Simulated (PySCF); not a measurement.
**NaLi (lithium sodium) at BLYP/cc-pVTZ**

What is the vertical ionisation energy of NaLi (lithium sodium) at BLYP/cc-pVTZ? 

Program for the calculation: PySCF 2.14.0.

4 further runs of the same task are left out: 4 set aside as unsound or not needed. Runs told in other sessions of the task aren't counted.

## 1. The molecule

The species is NaLi (2 atoms), meant as a singlet with charge 0. As SMILES, `[Li][Na]`. Geometry: the measured bond length.

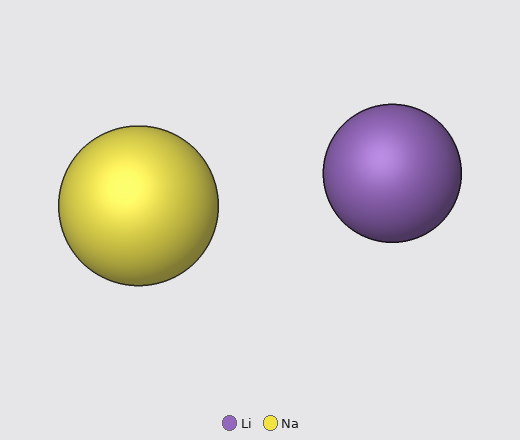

Viewed from a chosen angle; lithium purple, sodium yellow.

## 2. The energy at BLYP/cc-pVTZ

geometry.xyz reads:

```xyz
2
LiNa
Li     0.000000     0.000000     0.000000
Na     0.000000     0.000000     2.810000
```

job.py reads:

```python
from pyscf import gto, dft

system = gto.Mole()
system.atom = 'geometry.xyz'
system.spin = 0
system.basis = 'cc-pvtz'
system.verbose = 3
system.max_memory = 1860
system.charge = 0
system.build()

mf = dft.RKS(system)
mf.xc = 'blyp'
mf.conv_tol = 1e-10
mf.grids.level = 5
mf.kernel()
if not mf.converged:
    mf = mf.newton().run(mf.mo_coeff, mf.mo_occ)

e_tot = mf.e_tot
print(f'total energy: {e_tot:.8f} hartree')
```

The run is started by

```bash
OMP_NUM_THREADS=1 python job.py
```

What it wrote:

```text
converged SCF energy = -169.794353783329
total energy: -169.79435378 hartree
```

Run time: 2.6 s. Hardware: 1 thread of Arm Neoverse V2, shared host; peak memory 0.29 GiB.

## 3. The doublet cation at the same level

job.py reads:

```python
from pyscf import gto, dft

mol = gto.M(
    atom=[
    ('Li', (0.000000, 0.000000, 0.000000)),
    ('Na', (0.000000, 0.000000, 2.810000)),
],
    spin=1,
    basis='cc-pvtz',
    charge=1,
    max_memory=1860,
    verbose=4,
)

mf = dft.UKS(mol)
mf.xc = 'blyp'
mf.grids.level = 5
mf.conv_tol = 1e-10
mf.kernel()
if not mf.converged:
    mf = mf.newton().run(mf.mo_coeff, mf.mo_occ)

e_final = mf.e_tot
print('E(%s) = %.9f' % ('BLYP', e_final))
```

The run is started by

```bash
OMP_NUM_THREADS=1 python job.py
```

What it wrote:

```text
PySCF version 2.14.0

[INPUT] num. atoms = 2
[INPUT] num. electrons = 13
[INPUT] charge = 1
[INPUT] spin (= nelec alpha-beta = 2S) = 1
[INPUT] symmetry False subgroup None
[INPUT] Mole.unit = angstrom
[INPUT] Symbol           X                Y                Z      unit          X                Y                Z       unit  Magmom
[INPUT]  1 Li     0.000000000000   0.000000000000   0.000000000000 AA    0.000000000000   0.000000000000   0.000000000000 Bohr   0.0
[INPUT]  2 Na     0.000000000000   0.000000000000   2.810000000000 AA    0.000000000000   0.000000000000   5.310130410028 Bohr   0.0

nuclear repulsion = 6.21453664069751
number of shells = 18
number of NR pGTOs = 106
number of NR cGTOs = 64
basis = cc-pvtz
ecp = {}

******** <class 'pyscf.dft.uks.UKS'> ********
method = UKS
initial guess = minao
damping factor = 0
level_shift factor = 0
DIIS = <class 'pyscf.scf.diis.CDIIS'>
diis_start_cycle = 1
diis_space = 8
diis_damp = 0
SCF conv_tol = 1e-10
SCF conv_tol_grad = None
SCF max_cycles = 50
direct_scf = True
direct_scf_tol = 1e-13
number electrons alpha = 7  beta = 6
XC library pyscf.dft.libxc version 7.0.0
    S. Lehtola, C. Steigemann, M. J.T. Oliveira, and M. A.L. Marques.,  SoftwareX 7, 1–5 (2018)
XC functionals = blyp
    A. D. Becke.,  Phys. Rev. A 38, 3098 (1988)
    C. Lee, W. Yang, and R. G. Parr.,  Phys. Rev. B 37, 785 (1988)
    B. Miehlich, A. Savin, H. Stoll, and H. Preuss.,  Chem. Phys. Lett. 157, 200 (1989)
radial grids:
    Treutler-Ahlrichs [JCP 102, 346 (1995); DOI:10.1063/1.469408] (M4) radial grids

becke partition: Becke, JCP 88, 2547 (1988); DOI:10.1063/1.454033
pruning grids: <function nwchem_prune>
grids dens level: 5
symmetrized grids: False
atomic radii adjust function: <function treutler_atomic_radii_adjust>
small_rho_cutoff = 0
Set gradient conv threshold to 1e-05
tot grids = 82176
init E= -169.780325486515
[... the frontier-level lines of each cycle are left out ...]


cycle= 1 E= -169.595036548676  delta_E= 0.185  |g|= 0.0618  |ddm|= 0.72
cycle= 2 E= -169.601796299213  delta_E= -0.00676  |g|= 0.0246  |ddm|= 0.266
cycle= 3 E= -169.602098629537  delta_E= -0.000302  |g|= 0.00177  |ddm|= 0.0511
cycle= 4 E= -169.6021017729  delta_E= -3.14e-06  |g|= 0.000419  |ddm|= 0.00947
cycle= 5 E= -169.602101982632  delta_E= -2.1e-07  |g|= 5.88e-05  |ddm|= 0.00179
cycle= 6 E= -169.602101986234  delta_E= -3.6e-09  |g|= 8.78e-06  |ddm|= 0.00028
cycle= 7 E= -169.602101986311  delta_E= -7.78e-11  |g|= 7.05e-07  |ddm|= 4.05e-05
Extra cycle  E= -169.602101986312  delta_E= -3.98e-13  |g|= 2.59e-07  |ddm|= 3.76e-06
converged SCF energy = -169.602101986312  <S^2> = 0.75001031  2S+1 = 2.0000103
E(BLYP) = -169.602101986
```

Run time: 3.9 s. Hardware: 1 thread of Arm Neoverse V2, shared host; peak memory 0.31 GiB.

## 4. Outcome

At BLYP/cc-pVTZ:

| quantity | value |
| --- | --- |
| singlet NaLi: total energy | -169.79435 Eh |
| singlet NaLi: dipole moment | 0.09 D |
| singlet NaLi: HOMO energy | -3.07 eV |
| singlet NaLi: LUMO energy | -1.72 eV |
| singlet NaLi: HOMO–LUMO gap | 1.34 eV |
| doublet cation: total energy | -169.60210 Eh |
| doublet cation: HOMO energy (highest over α and β) | -8.46 eV |
| doublet cation: LUMO energy (lowest over α and β) | -7.16 eV |
| doublet cation: ⟨S²⟩ | 0.750 |
| vertical ionisation energy (to the doublet cation) | 5.231 eV |

**Reading.** The vertical ionisation energy comes to 5.23 eV (505 kJ/mol). The negative HOMO energy of the first species, 3.07 eV, lies 2.16 eV below that difference.
